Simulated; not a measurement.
# FeCo (Wairauite): which magnetic order is lowest

Wanted: the moments of FeCo (Wairauite) and the energy of each order that was tried.

Main program and level: unnamed code; PBEsol; plane-wave spin-polarised DFT, collinear, default PAW files, self-consistent single point.

## 1. The starting structure

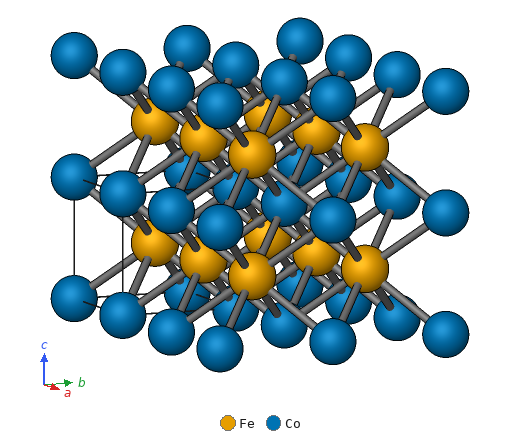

The starting structure, seen slightly off an axis (iron orange, cobalt blue). 3×2×2 cells are drawn. Some periodic images of atoms are drawn too.

## 2. Order 1, typed as ferro ++

The density is converged from the given moments; the state reached depends on that start.

All moments start parallel, the simplest order.

input.yaml reads:

```yaml
crystal:
  lattice:
    - [2.857, 0.0, 0.0]
    - [0.0, 2.857, 0.0]
    - [0.0, 0.0, 2.857]
  atoms:
    - { symbol: Fe, position: [0.5, 0.5, 0.5], spin: 2.8 }
    - { symbol: Co, position: [0.0, 0.0, 0.0], spin: 2.0 }
magnetization:
  spin_polarized: true
kpoints:
  mp_grid: { grid: [14, 14, 14] }
hamiltonian:
  xc: pbesol
scf:
  occupations: { method: fermi_dirac, width: 0.1 }
  lower_state_search: "off"
checkpoint:
  write: ground.run
  compress: false
  write_wavefunctions: false
  write_every: 100000
```

The run is started by

```bash
> dft run input.yaml --threads 4 --pin off --max-ram 8192MiB --backend cpu --events-out ev --progress --plain --runs-dir out
```

Numbers of over 12 decimals in the logs are rounded to 6 here.

What it wrote:

```text
Engine: dft, aarch64-unknown-linux-gnu
Pseudopotentials: kind: paw
Pseudopotential: Fe, paw, valence charge 16, recommended cutoff 420 eV (normal), Fe.paw
Pseudopotential: Co, paw, valence charge 17, recommended cutoff 420 eV (normal), Co.paw
Functional definition: PBEsol
  exchange = pbesol_x
  correlation = pbesol_c
Crystal: 2 atoms, lattice volume = 23.320 Å³
Basis set: ecut = 420 eV, 461 PW (Γ)
Bands: 23, of which v1, the nominal top of the filled ones, is band 17 counted from 1 (16 counted from 0)
Symmetry: 48 space group operations
Space group: Pm-3m (ITA 221), of the structure as read, at distance tolerance 2.9e-5 Å
Magnetic group: BNS 221.92 (UNI 1594), of the structure as read, at distance tolerance 2.9e-5 Å
k-points: 120 of 2744
Non-local potential: Fe, projectors of the file, l = 0: 3, l = 1: 2, l = 2: 3, l = 3: 1
Non-local potential: Co, projectors of the file, l = 0: 3, l = 1: 2, l = 2: 3, l = 3: 1
PAW form: soft (Blöchl's): semilocal exchange-correlation on the pseudo side does not see the compensation charge
PAW frozen core: Fe, regenerated for the run's functional, and the local potential with it (the file was generated under x = pbe(κ = 0.804, μ = 0.219515), c = pbe(β = 0.066725))
PAW frozen core: Co, regenerated for the run's functional, and the local potential with it (the file was generated under x = pbe(κ = 0.804, μ = 0.219515), c = pbe(β = 0.066725))
PAW one-centre angular grid: Fe, 590 points (default); XC on 64 Gauss nodes
PAW one-centre angular grid: Co, 590 points (default); XC on 64 Gauss nodes
Initial density: superposition of atomic densities (chi_scale 0.1, normalization cell)
Starting moments: Σ|m| = 4.8 μB on 2 of 2 sites
Initial wavefunctions: pseudopotential atomic-orbital guess
Functional: x = pbesol(κ = 0.804, μ = 0.123457), c = pbesol(β = 0.046)
SCF iter   1: F=—  HF=-9541.717926 eV  |F-HF|=—  |Δ(HF+E_count)|=         —  Δρ=7.18e-2 (↑2.49e-2 ↓7.18e-2)  dr2=1.43e0  dr2_m=2.11e-1  M=4.506 μB ∫|m|=4.544 μB  β_m=0.30  ethr=3.10e-3  ⟨swp⟩=4.5  Hψ=20057  notcnv=0
preconditioner: auto → none  [metal: Δε(μ)=0.008 eV  Ē_g=8.687 eV  σ=0.100 eV  W_gap=0.02  n_scr=6 (ndim 8)  ℏωp=31.7 eV  f_vac=0.000  D(μ)=1.54/eV (n_scr^D=18)  sad-step TF]
SCF iter   2: F=—  HF=-9541.802656 eV  |F-HF|=—  |Δ(HF+E_count)|=   8.47e-2  Δρ=7.84e-2 (↑2.35e-2 ↓7.84e-2)  dr2=1.49e0  dr2_m=2.38e-1  M=4.491 μB ∫|m|=4.573 μB  β_m=0.30  ethr=3.10e-3  ⟨swp⟩=2.0  Hψ=8664  notcnv=0  defer=34
SCF iter   3: F=—  HF=-9541.920696 eV  |F-HF|=—  |Δ(HF+E_count)|=   1.18e-1  Δρ=9.45e-2 (↑2.78e-2 ↓9.45e-2)  dr2=2.80e0  dr2_m=3.28e-1  M=4.486 μB ∫|m|=4.574 μB  β_m=0.30  ethr=3.10e-3  ⟨swp⟩=2.4  Hψ=8437  notcnv=0  defer=34
SCF iter   4: F=—  HF=-9541.823048 eV  |F-HF|=—  |Δ(HF+E_count)|=   9.76e-2  Δρ=2.37e-2 (↑1.41e-2 ↓2.37e-2)  dr2=7.53e-2  dr2_m=6.19e-2  M=4.507 μB ∫|m|=4.631 μB  β_m=0.30  ethr=3.10e-3  ⟨swp⟩=2.0  Hψ=8489  notcnv=0  defer=35
SCF iter   5: F=—  HF=-9541.854209 eV  |F-HF|=—  |Δ(HF+E_count)|=   3.12e-2  Δρ=3.47e-2 (↑1.91e-2 ↓3.47e-2)  dr2=3.23e-1  dr2_m=8.98e-2  M=4.489 μB ∫|m|=4.642 μB  β_m=0.30  ethr=2.28e-4  ⟨swp⟩=2.0  Hψ=8897  notcnv=0  defer=35
SCF iter   6: F=—  HF=-9541.850762 eV  |F-HF|=—  |Δ(HF+E_count)|=   3.45e-3  Δρ=1.24e-2 (↑1.18e-2 ↓1.24e-2)  dr2=5.80e-3  dr2_m=2.97e-2  M=4.503 μB ∫|m|=4.670 μB  β_m=1.00  ethr=2.28e-4  ⟨swp⟩=2.0  Hψ=6848  notcnv=0  defer=35
SCF iter   7: F=—  HF=-9541.857732 eV  |F-HF|=—  |Δ(HF+E_count)|=   6.97e-3  Δρ=3.81e-3 (↑3.81e-3 ↓3.03e-3)  dr2=2.65e-3  dr2_m=1.90e-3  M=4.501 μB ∫|m|=4.711 μB  β_m=1.00  ethr=1.76e-5  ⟨swp⟩=2.0  Hψ=9774  notcnv=0  defer=35
SCF iter   8: F=—  HF=-9541.859809 eV  |F-HF|=—  |Δ(HF+E_count)|=   2.08e-3  Δρ=4.19e-3 (↑2.90e-3 ↓4.19e-3)  dr2=3.33e-3  dr2_m=7.59e-4  M=4.505 μB ∫|m|=4.724 μB  β_m=0.30  ethr=8.03e-6  ⟨swp⟩=2.0  Hψ=10850  notcnv=0  defer=35
Mixer restart at iter 8: flushing history
spin-set hold released at iteration 8 (site moments contracting): the magnetisation degrees of freedom join the quasi-Newton model from the next iteration; the mixer history was flushed
SCF iter   9: F=—  HF=-9541.867158 eV  |F-HF|=—  |Δ(HF+E_count)|=   7.35e-3  Δρ=8.89e-3 (↑3.58e-3 ↓8.89e-3)  dr2=2.82e-2  dr2_m=2.06e-3  M=4.506 μB ∫|m|=4.731 μB  β_m=0.30  ethr=8.03e-6  ⟨swp⟩=2.1  Hψ=8142  notcnv=0  defer=35
SCF iter  10: F=—  HF=-9541.878872 eV  |F-HF|=—  |Δ(HF+E_count)|=   1.17e-2  Δρ=2.60e-2 (↑6.87e-3 ↓2.60e-2)  dr2=2.18e-1  dr2_m=2.03e-2  M=4.518 μB ∫|m|=4.734 μB  β_m=0.03  ethr=8.03e-6  ⟨swp⟩=2.0  Hψ=10949  notcnv=0  defer=35  recentre
SCF iter  11: F=—  HF=-9541.867666 eV  |F-HF|=—  |Δ(HF+E_count)|=   1.12e-2  Δρ=1.99e-3 (↑1.81e-3 ↓1.99e-3)  dr2=3.64e-4  dr2_m=3.48e-4  M=4.511 μB ∫|m|=4.735 μB  β_m=0.23  ethr=8.03e-6  ⟨swp⟩=2.7  Hψ=11039  notcnv=0  defer=35
SCF iter  12: F=—  HF=-9541.870863 eV  |F-HF|=—  |Δ(HF+E_count)|=   3.20e-3  Δρ=3.56e-3 (↑1.31e-3 ↓3.56e-3)  dr2=2.73e-3  dr2_m=8.02e-4  M=4.516 μB ∫|m|=4.741 μB  β_m=0.69  ethr=1.10e-6  ⟨swp⟩=2.0  Hψ=9718  notcnv=0  defer=35
SCF iter  13: F=—  HF=-9541.872383 eV  |F-HF|=—  |Δ(HF+E_count)|=   1.52e-3  Δρ=4.70e-4 (↑3.57e-4 ↓4.70e-4)  dr2=2.28e-5  dr2_m=2.69e-5  M=4.523 μB ∫|m|=4.756 μB  β_m=0.85  ethr=1.10e-6  ⟨swp⟩=2.0  Hψ=9492  notcnv=0  defer=35
SCF iter  14: F=—  HF=-9541.872401 eV  |F-HF|=—  |Δ(HF+E_count)|=   1.86e-5  Δρ=2.84e-4 (↑2.84e-4 ↓1.25e-4)  dr2=2.47e-5  dr2_m=1.79e-6  M=4.523 μB ∫|m|=4.757 μB  β_m=0.92  ethr=6.91e-8  ⟨swp⟩=2.6  Hψ=9336  notcnv=0  defer=35
SCF iter  15: F=—  HF=-9541.872426 eV  |F-HF|=—  |Δ(HF+E_count)|=   2.45e-5  Δρ=5.15e-4 (↑4.25e-4 ↓5.15e-4)  dr2=1.37e-4  dr2_m=2.67e-6  M=4.524 μB ∫|m|=4.758 μB  β_m=0.61  ethr=6.91e-8  ⟨swp⟩=2.0  Hψ=9778  notcnv=0  defer=35  recentre
SCF iter  16: F=—  HF=-9541.872398 eV  |F-HF|=—  |Δ(HF+E_count)|=   2.80e-5  Δρ=7.87e-5 (↑7.59e-6 ↓7.87e-5)  dr2=1.48e-6  dr2_m=2.83e-7  M=4.523 μB ∫|m|=4.758 μB  β_m=0.81  ethr=6.91e-8  ⟨swp⟩=2.0  Hψ=9546  notcnv=0  defer=35
SCF iter  17: F=—  HF=-9541.872398 eV  |F-HF|=—  |Δ(HF+E_count)|=   4.93e-8  Δρ=2.34e-5 (↑3.58e-6 ↓2.34e-5)  dr2=1.52e-7  dr2_m=2.14e-8  M=4.523 μB ∫|m|=4.758 μB  β_m=0.90  ethr=4.49e-9  ⟨swp⟩=1.0  Hψ=5517  notcnv=0  defer=35
SCF iter  18: F=-9541.872398 eV  HF=-9541.872398 eV  |F-HF|=1.66e-8  |Δ(HF+E_count)|=   6.27e-9  Δρ=7.53e-6 (↑1.96e-6 ↓7.53e-6)  dr2=1.78e-8  dr2_m=1.68e-9  M=4.523 μB ∫|m|=4.758 μB  ethr=3.03e-10  ⟨swp⟩=1.8  Hψ=7515  notcnv=0
SCF 1 converged in 18 iterations: F = -9541.872398 eV  dr2 = 1.78e-8
  greatest PAW one-centre occupation: 1.002 electrons in one spin orbital (limit 2), on the Fe atom at site 0 (counted from 0), in its partial waves of l = 1
SCF converged after 18 iterations
Magnetization: 4.5234 μB (18.7617 up, 14.2383 down)
Absolute magnetization: 4.7584 μB (∫|ρ↑−ρ↓|, with the PAW one-centre terms)
Spin contamination: 0.0752 ħ² per cell (⟨S²⟩ above its minimum at these occupations)
Per-site moments (μB) at R_I (Å): [(2.795081, 1.020622), (1.817025, 1.020622)]
Free energy (F): -9541.872398 eV
Harris-Foulkes:  -9541.872398 eV  (|F-HF|=1.66e-8)
Internal energy: -9541.826892 eV  (E = F + TS)
E sigma→0 (E₀):  -9541.849645 eV
Entropy (-TS):   -0.045505 eV (-22.753 meV/atom)
Fermi energy:    17.865613 eV
--- Per-component energies (eV) ---
  E_band       = -491.808031
  E_kinetic    = 800.026093
  E_local      = -5033.492242  (includes V_loc(G=0)·N_el)
  E_nonlocal   = 677.676154
  E_hartree    = 2101.622548
  E_xc         = -273.543258
  E_vxc        = -354.164614  (∫ρ·V_xc dr)
  E_paw        = -2818.255402  (= ΣΔE_a)
  E_vpaw       = -785.096742  (= ΣTr[D̂ρ^β])
  E_aug_tail   = 0.000743  (compensation charges beyond the density's cutoff)
  E_ewald      = -4996.229151
  E_core_change = 0.367621  (= ΣΔE_core)
  E_smearing   = -0.045505  (= −TS)
  E_closure    = -0.000000  (closes the sum)
  Σ components = -9541.872398   (vs F -9541.872398, Δ=0.00e0)
```

Elapsed: 3 s, on 4 threads of Arm Neoverse V1, shared host; peak memory 0.38 GiB.

Site moment by atom:

| atom | site moment (μB) |
| --- | --- |
| Fe1 | 2.80 |
| Co2 | 1.82 |

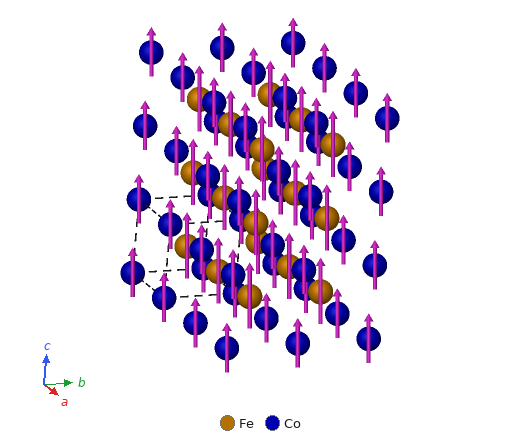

Site moment as arrows, the longest 2.80 μB. Up and down stand for the sign. Arrows give size and sign along the axis of quantisation, drawn up and down the page. 3×2×3 cells are drawn. Some periodic images of atoms are drawn too.

The run ends ferromagnetic, with moments up to 2.80 μB.

## 3. Run 2 (ferri +−)

Opposed moments come next; the k mesh has the same density, so that energies compare.

input.yaml, the sections that differ from step 2:

```yaml
crystal:
  lattice:
    - [2.857, 0.0, 0.0]
    - [0.0, 2.857, 0.0]
    - [0.0, 0.0, 2.857]
  atoms:
    - { symbol: Fe, position: [0.5, 0.5, 0.5], spin: 2.8 }
    - { symbol: Co, position: [0.0, 0.0, 0.0], spin: -2.0 }
output:
  write_density: true
  write_potential: true
  elf: true
  volumetric_format: npy
# magnetization, kpoints, hamiltonian, scf, checkpoint: as in step 2
```

What it wrote:

```text
[...]
Crystal: 2 atoms, lattice volume = 23.320 Å³
Basis set: ecut = 420 eV, 461 PW (Γ)
Bands: 23, of which v1, the nominal top of the filled ones, is band 17 counted from 1 (16 counted from 0)
Symmetry: 48 space group operations
[...]
k-points: 120 of 2744
[...]
Starting moments: Σ|m| = 4.8 μB on 2 of 2 sites
[...]
SCF iter   1: F=—  HF=-9540.929930 eV  |F-HF|=—  |Δ(HF+E_count)|=         —  Δρ=9.59e-2 (↑9.59e-2 ↓7.41e-2)  dr2=2.32e0  dr2_m=9.71e-1  M=1.500 μB ∫|m|=3.747 μB  β_m=0.30  ethr=3.10e-3  ⟨swp⟩=4.5  Hψ=20104  notcnv=0
[...]
SCF iter  16: F=—  HF=-9541.402037 eV  |F-HF|=—  |Δ(HF+E_count)|=   3.16e-3  Δρ=4.16e-2 (↑4.16e-2 ↓3.12e-2)  dr2=4.85e-2  dr2_m=2.58e-1  M=4.150 μB ∫|m|=4.234 μB  β_m=0.30  ethr=2.58e-5  ⟨swp⟩=2.3  Hψ=11730  notcnv=0  defer=35
[...]
spin-set hold released at iteration 16 (site moments' squared step at or under half its running peak, from the soft ceiling on): the magnetisation degrees of freedom join the quasi-Newton model from the next iteration; the mixer history was flushed
SCF iter  17: F=—  HF=-9541.621612 eV  |F-HF|=—  |Δ(HF+E_count)|=   2.20e-1  Δρ=9.11e-2 (↑2.31e-2 ↓9.11e-2)  dr2=1.24e0  dr2_m=6.12e-1  M=4.181 μB ∫|m|=4.292 μB  β_m=0.65  ethr=2.58e-5  ⟨swp⟩=2.0  Hψ=11105  notcnv=0  defer=34
[...]
SCF iter  28: F=-9541.872398 eV  HF=-9541.872398 eV  |F-HF|=1.38e-8  |Δ(HF+E_count)|=   1.05e-6  Δρ=6.85e-6 (↑6.85e-6 ↓5.37e-6)  dr2=1.50e-8  dr2_m=1.26e-9  M=4.523 μB ∫|m|=4.758 μB  ethr=3.03e-10  ⟨swp⟩=2.8  Hψ=16699  notcnv=0
SCF 1 converged in 28 iterations: F = -9541.872398 eV  dr2 = 1.50e-8
[...]
SCF converged after 28 iterations
Magnetization: 4.5234 μB (18.7617 up, 14.2383 down)
Absolute magnetization: 4.7584 μB (∫|ρ↑−ρ↓|, with the PAW one-centre terms)
[...]
Per-site moments (μB) at R_I (Å): [(2.795054, 1.020622), (1.817039, 1.020622)]
Free energy (F): -9541.872398 eV
[...]
Internal energy: -9541.826891 eV  (E = F + TS)
E sigma→0 (E₀):  -9541.849644 eV
Entropy (-TS):   -0.045506 eV (-22.753 meV/atom)
Fermi energy:    17.865534 eV
[...]
--- Band table (eV; the first three rows and the last of 240) ---
  k-point 0 ↑: bands = [... 13 lower, 14.8184, 15.9312, 15.9312, 17.0082, 17.0082, 17.0082, 26.6974, 26.6974, ... 2 higher]
  k-point 1 ↑: bands = [... 13 lower, 14.8447, 15.8894, 15.9478, 16.9286, 16.9286, 16.9799, 25.9357, 26.8864, ... 2 higher]
  k-point 2 ↑: bands = [... 13 lower, 14.9228, 15.7656, 15.9959, 16.7118, 16.7118, 16.8964, 24.3205, 27.4306, ... 2 higher]
  k-point 119 ↓: bands = [... 13 lower, 15.6771, 18.4591, 18.4591, 19.3969, 19.3969, 26.1891, 26.1891, 26.1891, ... 2 higher]
```

Elapsed: 5.1 s, on 4 threads; peak memory 0.39 GiB.

Site moment by atom:

| atom | site moment (μB) |
| --- | --- |
| Fe1 | 2.80 |
| Co2 | 1.82 |

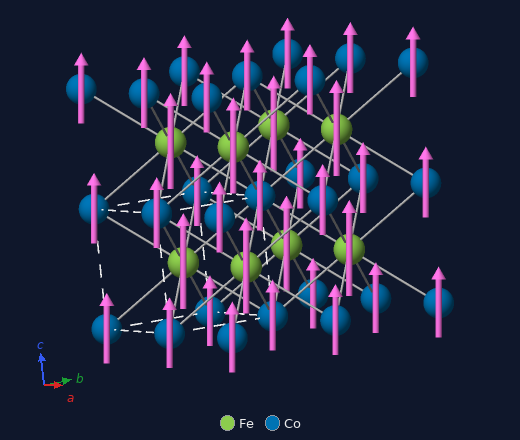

Site moment as arrows, the longest 2.80 μB. Up and down stand for the sign. Arrows give size and sign along the axis of quantisation, drawn up and down the page. 2×2×2 cells are drawn. Some periodic images of atoms are drawn too.

The run ends ferromagnetic, with moments up to 2.80 μB; some typed moments turned over.

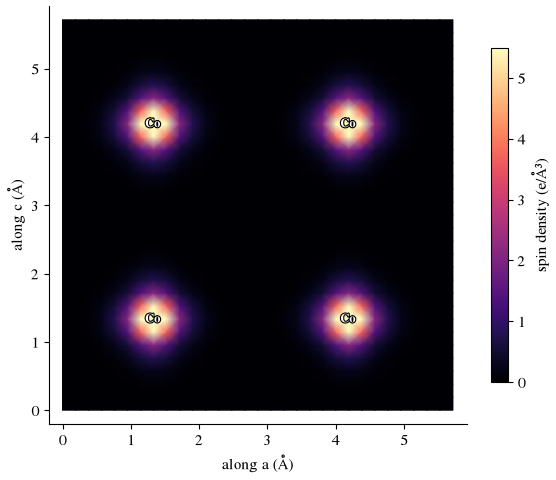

Spin density in the ac plane at fractional y = 0.000, with atoms of Co within 0.2 Å of it. The map starts off the cell's origin, so that atoms lie inside it.

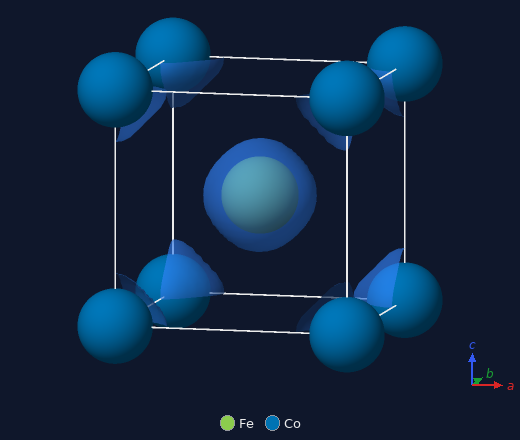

Surface of spin density = 0.58 e/Å³, which holds about 70 % of the integral of its size.

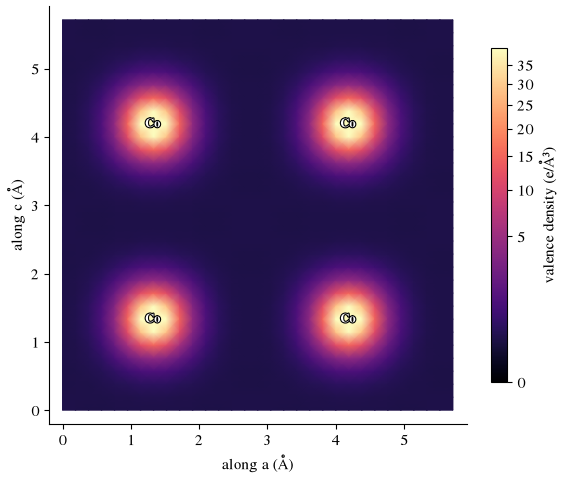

Valence density in the ac plane at fractional y = 0.000, with atoms of Co within 0.2 Å of it. It is the smooth field of the valence electrons, not physical close to the nuclei. The map starts off the cell's origin, so that atoms lie inside it. The colour scale is stretched toward low values.

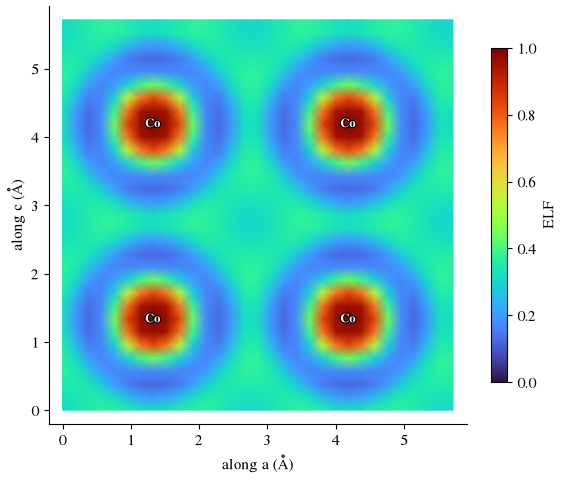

ELF in the ac plane at fractional y = 0.000, with atoms of Co within 0.2 Å of it. It is the smooth field of the valence electrons, not physical close to the nuclei. The map starts off the cell's origin, so that atoms lie inside it.

## 4. Order 3, typed as antiferro q=(1/2,1/2,1/2) +−+−

Wavevectors q are in fractions of the reciprocal vectors of the first cell as typed.

This order needs a doubled cell of 4 atoms.

input.yaml, the sections that differ from step 3:

```yaml
crystal:
  lattice:
    - [5.714, 0.0, 0.0]
    - [2.857, 2.857, 0.0]
    - [2.857, 0.0, 2.857]
  atoms:
    - { symbol: Fe, position: [0.75, 0.5, 0.5], spin: 2.8 }
    - { symbol: Fe, position: [0.25, 0.5, 0.5], spin: -2.8 }
    - { symbol: Co, position: [0.0, 0.0, 0.0], spin: 2.0 }
    - { symbol: Co, position: [0.5, 0.0, 0.0], spin: -2.0 }
kpoints:
  mp_grid: { grid: [7, 14, 14] }
# magnetization, hamiltonian, scf, checkpoint: as in step 3
# output: removed
```

What it wrote:

```text
[...]
Crystal: 4 atoms, lattice volume = 46.640 Å³
Basis set: ecut = 420 eV, 941 PW (Γ)
Bands: 46, of which v1, the nominal top of the filled ones, is band 33 counted from 1 (32 counted from 0)
Symmetry: 24 space group operations
[...]
k-points: 60 of 1372 (time reversal used)
[...]
Starting moments: Σ|m| = 9.6 μB on 4 of 4 sites
[...]
Absolute magnetization: 5.9733 μB (∫|ρ↑−ρ↓|, with the PAW one-centre terms)
[...]
Per-site moments (μB) at R_I (Å): [(2.792800, 1.020622), (-2.792800, 1.020622), (3.3686708829159935e-5, 1.020622), (-3.368670882915992e-5, 1.020622)]
Free energy (F): -19082.879629 eV
[...]
Internal energy: -19082.748786 eV  (E = F + TS)
E sigma→0 (E₀):  -19082.814208 eV
Entropy (-TS):   -0.130843 eV (-32.711 meV/atom)
Fermi energy:    17.596144 eV
[...]
[key lines of the parts left out:]
SCF converged after 28 iterations
Magnetization: 0.0000 μB (33.0000 up, 33.0000 down)
```

Elapsed: 9.3 s, on 4 threads; peak memory 0.44 GiB; 36 s of CPU time.

(Part 1 of 2 ends here.)

[Logs and program files are shortened in this print: banners, set-up blocks, solver, clock and traceback lines can be left out without a mark of their own.]

[Logs are printed without paths, hosts, clocks, repeated set-up lines and the standing remarks that a program may print on its own settings, such as how far it seeks lower states.]

[Hosts, paths, dates, database ids (printed as entryN), source tags and the programs' standing remarks are cut or masked in the printed files.]

[Where a cell is said to come from a database of computed structures, the database is the Materials Project.]
